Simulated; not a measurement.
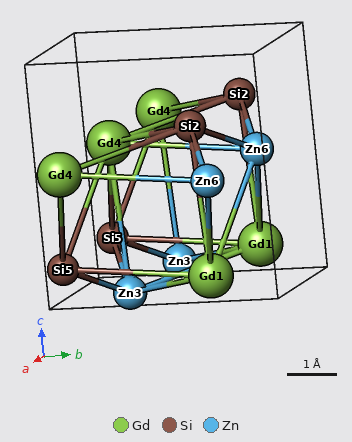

Fig. 1: The input geometry (ball-and-stick view of the reduced cell, repeated 2 × 1 × 1, seen slightly off an axis; atoms are numbered from 1 in the order of the input). An atom can appear more than once, as a periodic image. Near neighbours in the periodic cell (some may lie outside the picture): Gd has 6 Si at 3.14 Å and 6 Zn at 3.14 Å; Si has 6 Gd at 3.14 Å and 3 Zn at 2.37 Å; Zn has 6 Gd at 3.14 Å and 3 Si at 2.37 Å.

Run report: GdZnSi, single-point calculation

The run: single-point calculation of GdZnSi (P-6m2, 6 atoms in the cell). Method and program: DFT PBEsol+U, scalar-relativistic, plane waves, PAW, Ueff = 6 eV on Gd f, spin-polarised.

The structure derives from a Materials Project entry. It belongs to a series of runs on one base structure; here: antiferromagnetic, doubled cell, propagation vector (0, 1/2, 1/2). Figures and captions count atoms from 1; the log counts them from 0 in places.

Input file:
```yaml
crystal:
  lattice:
    - [4.1086139334, 0.0, 0.0]
    - [-2.0543069667, 3.5581640406, 4.1127776717]
    - [0.0, 0.0, 8.2255553434]
  atoms:
    - { symbol: Gd, position: [0.6666666667, 0.3333333333, 0.8333333333], spin: 7.0 }
    - { symbol: Si, position: [0.0, 0.0, 0.25] }
    - { symbol: Zn, position: [0.3333333333, 0.6666666667, 0.9166666667] }
    - { symbol: Gd, position: [0.6666666667, 0.3333333333, 0.3333333333], spin: -7.0 }
    - { symbol: Si, position: [0.0, 0.0, 0.75] }
    - { symbol: Zn, position: [0.3333333333, 0.6666666667, 0.4166666667] }
basis:
  ecutwfc: 420
  ecutrho_ratio: 4
kpoints:
  mp_grid: { grid: [8, 8, 4] }
hamiltonian:
  xc: pbesol
  hubbard: { sites: [{ species: Gd, l: f, u_eff: 6.0 }] }
scf:
  occupations: { method: gaussian, width: 0.05 }
  lower_state_search: "off"
output:
  forces: true
  stress: true
  eigenvalues: true
  populations: true
  hubbard: { sites: [{ species: Gd, l: f }] }
magnetization:
  spin_polarized: true
checkpoint:
  read: start.run
  write: ck
  compress: false
  write_wavefunctions: false
  write_every: 100000
```

Machine: 4 threads of Intel Xeon @ 2.50GHz (Skylake/Cascade Lake), 12 GiB of memory available, shared host.

Launch command:
```bash
dft run input.yaml --threads 4 --pin off --max-ram 9216MiB --backend cpu --events-out ev --progress --plain --runs-dir out
```

Log:
```
Gd: projections on atomic orbitals take those of the free atom [Kr 4d10] 4f7 5s2 5p6 5d1 6s2, of charge +0.00 (hamiltonian.pseudopotentials.projection_atoms); the dataset's partial waves leave at most 2.5e-4 of an orbital's norm unspanned inside its sphere
Si: projections on atomic orbitals take those of the free atom [Ne] 3s2 3p2, of charge +0.00 (hamiltonian.pseudopotentials.projection_atoms); the dataset's partial waves leave at most 6.1e-8 of an orbital's norm unspanned inside its sphere
Zn: projections on atomic orbitals take those of the free atom [Ar] 3d10 4s2, of charge +0.00 (hamiltonian.pseudopotentials.projection_atoms); the dataset's partial waves leave at most 6.8e-7 of an orbital's norm unspanned inside its sphere
Engine: dft, x86_64-unknown-linux-gnu
Pseudopotentials: kind: paw
Pseudopotential: Gd, paw, valence charge 18, recommended cutoff 420 eV (normal), Gd.paw
Pseudopotential: Si, paw, valence charge 4, recommended cutoff 420 eV (normal), Si.paw
Pseudopotential: Zn, paw, valence charge 12, recommended cutoff 420 eV (normal), Zn.paw
Functional definition: PBEsol
  exchange = pbesol_x
  correlation = pbesol_c
Crystal: 6 atoms, lattice volume = 120.250 Å³
Basis set: ecut = 420 eV, 2373 PW (Γ), exchange–correlation on 60×80×120 points (8 copies of the dense FFT grid, shifted against one another)
Bands: 50, of which v1, the nominal top of the filled ones, is band 34 counted from 1 (33 counted from 0)
Symmetry: 4 space group operations
Space group: Imm2 (ITA 44), of the structure as read, at distance tolerance 4.9e-5 Å
Magnetic group: BNS 44.234 (UNI 332), of the structure as read, at distance tolerance 4.9e-5 Å
k-points: 55 of 256 (time reversal used)
Non-local potential: Gd, projectors of the file, l = 0: 3, l = 1: 2, l = 2: 2, l = 3: 3
Non-local potential: Si, projectors of the file, l = 0: 2, l = 1: 2, l = 2: 2
Non-local potential: Zn, projectors of the file, l = 0: 2, l = 1: 2, l = 2: 3, l = 3: 1
PAW form: soft (Blöchl's): semilocal exchange-correlation on the pseudo side does not see the compensation charge
PAW frozen core: Gd, regenerated for the run's functional, and the local potential with it (the file was generated under x = pbe(κ = 0.804, μ = 0.2195149727645171), c = pbe(β = 0.06672455060314922))
PAW frozen core: Si, regenerated for the run's functional, and the local potential with it (the file was generated under x = pbe(κ = 0.804, μ = 0.2195149727645171), c = pbe(β = 0.06672455060314922))
PAW frozen core: Zn, regenerated for the run's functional, and the local potential with it (the file was generated under x = pbe(κ = 0.804, μ = 0.2195149727645171), c = pbe(β = 0.06672455060314922))
PAW one-centre angular grid: Gd, 590 points (default); XC on 64 Gauss nodes
PAW one-centre angular grid: Si, 110 points (default); XC on 64 Gauss nodes
PAW one-centre angular grid: Zn, 590 points (default); XC on 64 Gauss nodes
Initial density: read from a saved state, or passed on in memory by an earlier SCF of this step, an earlier step, the calling program or the single point that the run made first
Stability of the state it starts from, as read at its close in the collinear treatment: not read negative (Ritz values of 1 − χ₀K, real part plus size of imaginary part, from 0.87 to 1.2, by its mixing steps under the symmetry group of the SCF that read it); its run was given moments
Starting moments: Σ|m| = 14 μB on 2 of 6 sites; this step starts from the density that it was given
Initial wavefunctions: pseudopotential atomic-orbital guess
Functional: x = pbesol(κ = 0.804, μ = 0.12345679012345678), c = pbesol(β = 0.046)
the translation (0, 0, 0.5) carries every atom to within crystal.symmetry.tolerance of an atom of its element with the starting moment reversed, but both spin channels are solved: the run starts from a saved state that isn't shown to keep it, or this solve from the single point that its walk made first
iter 1 solved again at ethr=2.14e-6 eV; its pass at ethr=3.10e-3 eV (dr2=1.45e-3 eV) is discarded
SCF iter   1: F=—  HF=-26264.517972 eV  |F-HF|=—  |Δ(HF+E_count)|=         —  Δρ=6.68e-4 (↑6.68e-4 ↓6.68e-4)  dr2=1.35e-3  dr2_m=2.34e-4  M=0.000 μB ∫|m|=14.671 μB  β_m=0.30  ethr=2.14e-6  ⟨swp⟩=3.1  Hψ=35296  notcnv=0
preconditioner: auto → Kerker (q_TF=auto, 2.481 Å⁻¹)  [metal: Δε(μ)=0.032 eV  Ē_g=12.266 eV  σ=0.050 eV  W_gap=0.32  n_scr=40 (ndim 8)  ℏωp=27.1 eV  f_vac=0.000  D(μ)=2.10/eV (n_scr^D=16)]
spin=Collinear: Kerker preconditioning applied to the charge; magnetization (m = ρ↑ − ρ↓) channel mixes plain (no charge-response kernel on spin).
SCF iter   2: F=—  HF=-26264.518115 eV  |F-HF|=—  |Δ(HF+E_count)|=   1.43e-4  Δρ=5.23e-4 (↑5.23e-4 ↓5.23e-4)  dr2=8.69e-4  dr2_m=1.45e-4  M=0.000 μB ∫|m|=14.664 μB  β_m=0.62  ethr=1.98e-6  ⟨swp⟩=1.0  Hψ=5502  notcnv=0
SCF iter   3: F=—  HF=-26264.518403 eV  |F-HF|=—  |Δ(HF+E_count)|=   2.88e-4  Δρ=1.09e-4 (↑1.09e-4 ↓1.09e-4)  dr2=5.10e-5  dr2_m=1.83e-6  M=-0.000 μB ∫|m|=14.642 μB  β_m=0.61  ethr=1.28e-6  ⟨swp⟩=2.0  Hψ=9130  notcnv=0
SCF iter   4: F=—  HF=-26264.518404 eV  |F-HF|=—  |Δ(HF+E_count)|=   8.88e-7  Δρ=6.00e-5 (↑5.99e-5 ↓6.00e-5)  dr2=1.28e-5  dr2_m=3.66e-7  M=-0.000 μB ∫|m|=14.639 μB  β_m=0.67  ethr=7.49e-8  ⟨swp⟩=2.0  Hψ=8350  notcnv=0
SCF iter   5: F=—  HF=-26264.518402 eV  |F-HF|=—  |Δ(HF+E_count)|=   1.85e-6  Δρ=1.72e-5 (↑1.72e-5 ↓1.71e-5)  dr2=1.41e-6  dr2_m=5.17e-8  M=0.000 μB ∫|m|=14.638 μB  β_m=0.70  ethr=1.88e-8  ⟨swp⟩=2.0  Hψ=7909  notcnv=0
SCF iter   6: F=—  HF=-26264.518402 eV  |F-HF|=—  |Δ(HF+E_count)|=   1.71e-7  Δρ=6.91e-6 (↑6.91e-6 ↓6.86e-6)  dr2=1.58e-7  dr2_m=1.77e-8  M=-0.000 μB ∫|m|=14.638 μB  β_m=0.69  ethr=2.07e-9  ⟨swp⟩=2.0  Hψ=8823  notcnv=0
SCF iter   7: F=-26264.518402 eV  HF=-26264.518402 eV  |F-HF|=1.63e-8  |Δ(HF+E_count)|=   4.20e-9  Δρ=3.61e-6 (↑3.60e-6 ↓3.61e-6)  dr2=2.59e-8  dr2_m=5.88e-9  M=0.000 μB ∫|m|=14.638 μB  ethr=1.47e-10  ⟨swp⟩=6.3  Hψ=23264  notcnv=0
SCF 1 converged in 7 iterations: F = -26264.518402 eV  dr2 = 2.59e-8
  greatest PAW one-centre occupation: 0.998 electrons in one spin orbital (limit 2), on the Gd atom at site 0 (counted from 0), in its partial waves of l = 0
```

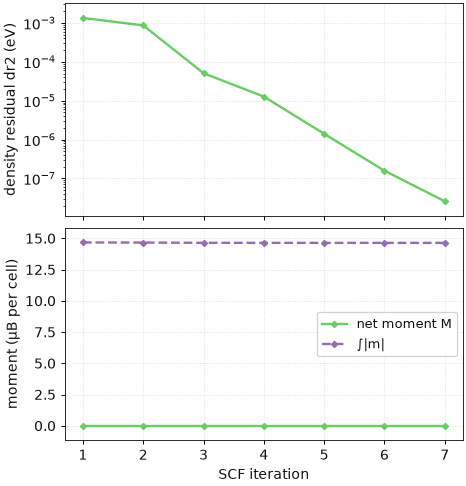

Fig. 2: Convergence of the self-consistent field: density residual dr2 and magnetic moment against the SCF iteration. The residual falls at every step. The net moment stays at 0.0 μB per cell.

```
SCF converged after 7 iterations
Magnetization: 0.0000 μB (34.0000 up, 34.0000 down)
Absolute magnetization: 14.6431 μB (∫|ρ↑−ρ↓|, with the PAW one-centre terms)
Spin contamination: 7.1122 ħ² per cell (⟨S²⟩ above its minimum at these occupations)
Per-site moments (μB) at R_I (Å): [(7.120678105472226, 1.2949897218697999), (-5.557703663205205e-9, 0.9784951111543781), (2.2810841949918344e-9, 0.9784951111543781), (-7.120678054637275, 1.2949897218697997), (-5.557703171905139e-9, 0.9784951111543781), (2.2810844710174073e-9, 0.9784951111543781)]
Free energy (F): -26264.518402 eV
Harris-Foulkes:  -26264.518402 eV  (|F-HF|=1.63e-8)
Internal energy: -26264.515794 eV  (E = F + TS)
E sigma→0 (E₀):  -26264.517098 eV
Entropy (-TS):   -0.002608 eV (-0.435 meV/atom)
Fermi energy:    11.615962 eV
--- Per-component energies (eV) ---
  E_band       = 31.932355
  E_kinetic    = 1154.990575
  E_local      = -7657.119113  (includes V_loc(G=0)·N_el)
  E_nonlocal   = 1842.219870
  E_hartree    = 3212.697105
  E_xc         = -851.135384
  E_vxc        = -712.579964  (∫ρ·V_xc dr)
  E_hubbard    = 0.116659  (on-site DFT+U / exact-exchange correction)
  E_vhub       = -41.840506  (the Hubbard potential's part of the band-sum identity)
  E_paw        = -17255.073016  (= ΣΔE_a)
  E_vpaw       = -979.127247  (= ΣTr[D̂ρ^β])
  E_aug_tail   = -0.000734  (compensation charges beyond the density's cutoff)
  E_ewald      = -6714.191928
  E_core_change = 2.980173  (= ΣΔE_core)
  E_smearing   = -0.002608  (= −TS)
  E_closure    = -0.000000  (closes the sum)
  Σ components = -26264.518402   (vs F -26264.518402, Δ=0.00e0)
--- Forces (eV/Å), atoms counted from 1 ---
  atom   1  Gd     0.00000000     0.00313850     0.00000000
  atom   2  Si     0.00000000     0.00505271    -0.00000000
  atom   3  Zn    -0.00000000    -0.00822034     0.00000001
  atom   4  Gd     0.00000000     0.00313845     0.00000000
  atom   5  Si     0.00000000     0.00505271     0.00000000
  atom   6  Zn    -0.00000000    -0.00822034    -0.00000001
  max |Σ_I F_I| component: 5.83e-5 eV/Å
--- Stress (GPa, compression-positive) ---
       -2.444855      -0.000000      -0.000000
       -0.000000      -2.389625       0.000000
       -0.000000       0.000000      -2.746576
  P = ⅓ Tr σ = -2.5270 GPa (-25.270 kbar)
--- Band table (eV; the first three rows and the last of 110) ---
  k-point 0 ↑: bands = ["-33.5945", "-30.4809", "-11.0202", "-10.9452", "-10.8825", "-8.7563", "-8.6588", "-8.5757", "1.5789", "3.0503", "3.6157", "3.6206", "3.6286", "3.6414", "3.6444", "3.6463", "3.6723", "4.0103", "4.0104", "4.1510", "4.1880", "4.2613", "4.3055", "4.3231", "4.3234", "4.3235", "4.9506", "6.8315", "9.2250", "9.5095", "10.6178", "10.6653", "10.7435", "11.2111", "11.2263", "13.2735", "13.9048", "14.6306", "14.6432", "14.7638", "14.8012", "14.9150", "14.9340", "14.9515", "15.0825", "15.1133", "15.6746", "15.7206", "15.8149", "15.9305"]
  k-point 1 ↑: bands = ["-33.5945", "-30.4808", "-11.0226", "-10.9458", "-10.8826", "-8.7628", "-8.6641", "-8.5760", "1.8823", "2.9654", "3.6130", "3.6233", "3.6353", "3.6362", "3.6469", "3.6546", "3.6722", "3.9898", "4.0206", "4.1198", "4.1678", "4.2126", "4.2978", "4.3074", "4.3146", "4.3736", "4.8038", "7.1963", "9.3264", "9.5519", "9.7878", "10.0447", "10.7073", "11.0706", "12.0073", "13.4365", "13.7890", "13.9141", "14.4455", "14.7880", "14.8470", "14.8527", "14.9015", "14.9092", "15.0711", "15.2061", "15.2165", "15.7579", "16.0770", "16.2343"]
  k-point 2 ↑: bands = ["-33.5944", "-30.4808", "-11.0251", "-10.9463", "-10.8826", "-8.7696", "-8.6689", "-8.5762", "2.5318", "2.5514", "3.6142", "3.6261", "3.6363", "3.6432", "3.6472", "3.6548", "3.6707", "4.0082", "4.0195", "4.0507", "4.0679", "4.2549", "4.2673", "4.2896", "4.3074", "4.5311", "4.5379", "8.2049", "8.3759", "9.3322", "9.3745", "10.2229", "10.3900", "11.5369", "11.9962", "13.4176", "13.4535", "13.9585", "14.1613", "14.6659", "14.8368", "14.8517", "14.8678", "14.9029", "15.0014", "15.0897", "15.4967", "15.7297", "16.1045", "16.1215"]
  k-point 54 ↓: bands = ["-33.5909", "-30.4759", "-11.0079", "-10.9971", "-10.9355", "-8.7424", "-8.7288", "-8.6489", "3.0775", "3.0862", "3.6307", "3.6322", "3.6452", "3.6546", "3.6654", "3.6829", "3.6879", "4.1469", "4.1544", "4.2052", "4.2170", "4.2542", "4.2558", "4.2876", "4.2934", "4.9316", "4.9356", "6.1203", "6.1279", "9.6440", "9.7052", "10.1857", "10.2353", "11.0778", "11.1447", "12.7997", "13.0010", "14.7954", "14.8298", "14.8403", "14.8958", "14.9420", "14.9837", "15.0324", "15.3616", "15.3973", "15.8066", "16.0353", "16.0362", "16.6592"]
Occupation matrices written to [file]
--- Löwdin populations: 6 sites ---
  site symbol       q [e]    m [muB]
     0     Gd     18.0486     7.3013
     1     Si      4.9306    -0.0000
     2     Zn     10.6900     0.0000
     3     Gd     18.0486    -7.3013
     4     Si      4.9306    -0.0000
     5     Zn     10.6900     0.0000
  spilling = 0.009730 (of n_electrons = 68.000000)
--- Occupation matrices: 2 shells (run DFT+U table (all-electron-ortho-atomic); ε = 1.89e-4) ---
  Gd0 f_4F: site group D3h (-6m2); on the run's cell C2v (mm2)
  Gd0 f_4F up     Tr n = 6.9964  λ = 0.999 0.999 1.000 1.000 1.000 1.000 1.000  [7× z3 0.14 E''(0.29)/A1(0.29)]
  Gd0 f_4F dn     Tr n = 0.0159  λ = 0.001 0.002 0.002 0.002 0.002 0.003 0.003  [x(x2-3y2) 1.00 A2'(1.00)/B1(1.00) | y(3x2-y2) 1.00 A1'(1.00)/A1(1.00) | 3× yz2 0.33 E'(0.67)/A1(0.33) | 2× xyz 0.50 E''(1.00)/A2(0.50)]
  Gd3 f_4F: site group D3h (-6m2); on the run's cell C2v (mm2)
  Gd3 f_4F up     Tr n = 0.0159  λ = 0.001 0.002 0.002 0.002 0.002 0.003 0.003  [x(x2-3y2) 1.00 A2'(1.00)/B1(1.00) | y(3x2-y2) 1.00 A1'(1.00)/A1(1.00) | 3× yz2 0.33 E'(0.67)/A1(0.33) | 2× xyz 0.50 E''(1.00)/A2(0.50)]
  Gd3 f_4F dn     Tr n = 6.9964  λ = 0.999 0.999 1.000 1.000 1.000 1.000 1.000  [7× z3 0.14 E''(0.29)/A1(0.29)]
  Tr n, λ and their labels are of the run-group-symmetrised matrices; stabiliser: 8 of 16 elements of G0×{1,Θ} (closed), max defect 5.5e-9 at τ = 4.0e-5
```

File populations.tsv:
```
# site	symbol	l	j	q_up	q_dn
# orbitals = lowdin
# n_electrons = 68.000000
# spilling = 0.009730
# projection_atom_Gd: [Kr 4d10] 4f7 5s2 5p6 5d1 6s2
# projection_atom_Si: [Ne] 3s2 3p2
# projection_atom_Zn: [Ar] 3d10 4s2
0	Gd	0_5S	-	0.987202	0.989884
0	Gd	0_6S	-	0.283238	0.257466
0	Gd	1_5P	-	2.995149	2.991946
0	Gd	2_5D	-	1.412032	1.115261
0	Gd	3_4F	-	6.997333	0.019087
1	Si	0_3S	-	0.694249	0.694249
1	Si	1_3P	-	1.771068	1.771068
2	Zn	0_4S	-	0.389789	0.389789
2	Zn	2_3D	-	4.955188	4.955188
3	Gd	0_5S	-	0.989884	0.987202
3	Gd	0_6S	-	0.257466	0.283238
3	Gd	1_5P	-	2.991946	2.995149
3	Gd	2_5D	-	1.115261	1.412032
3	Gd	3_4F	-	0.019087	6.997333
4	Si	0_3S	-	0.694249	0.694249
4	Si	1_3P	-	1.771068	1.771068
5	Zn	0_4S	-	0.389789	0.389789
5	Zn	2_3D	-	4.955188	4.955188
```

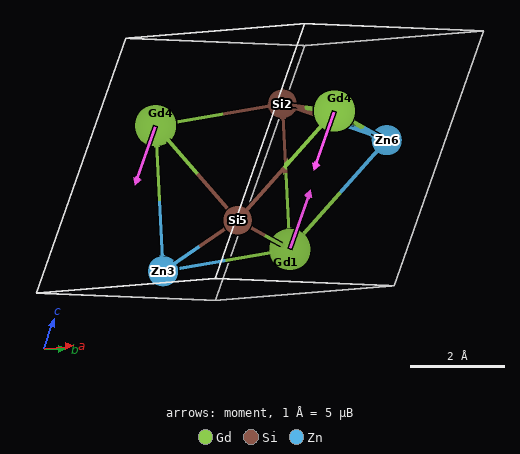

Fig. 3: Magnetic moments of the sites as pink arrows (ball-and-stick view of the reduced cell, seen at an oblique angle; atoms are numbered from 1 in the order of the input); small moments hardly show. The run is collinear, so the axis drawn is arbitrary. Site moments: Gd1 (7.12 μB); Gd4 (−7.12 μB). They are counted near the atoms and needn't add up to the moment of the cell.

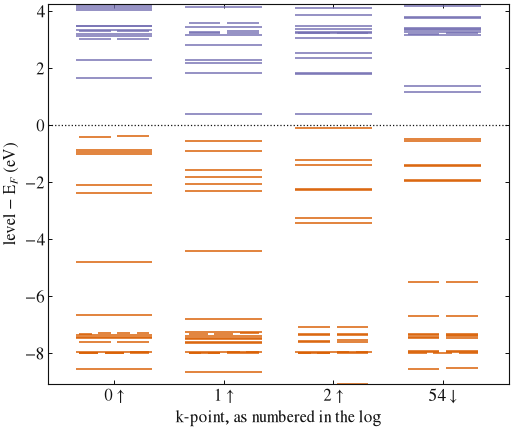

Fig. 4: Kohn–Sham levels near the Fermi level (dotted) at the few k-points that the log prints; levels within 0.02 eV of each other stand side by side. The system is metallic on the full mesh.

Results in brief:

```json
{"quantity": "outcome", "value": "converged"}
{"quantity": "space group (tolerance 0.01 Å)", "value": "P-6m2 (187)"}
{"quantity": "electrons treated", "value": "68"}
{"quantity": "free energy", "value": "−26264.5184 eV"}
{"quantity": "Fermi energy", "value": "11.616 eV"}
{"quantity": "gap on the k-point mesh", "value": "none (metallic)"}
{"quantity": "net moment of the cell", "value": "0.00 μB"}
{"quantity": "integrated absolute moment", "value": "14.64 μB"}
{"quantity": "pressure", "value": "−2.53 GPa"}
{"quantity": "largest force (length of the vector)", "value": "0.008 eV/Å"}
{"quantity": "wall time", "value": "29 s (CPU time 1.7 min)"}
{"quantity": "peak memory", "value": "1 GiB"}
```

Remarks:

DFT+U on an f shell has many self-consistent states, and spin–orbit coupling is left out here.
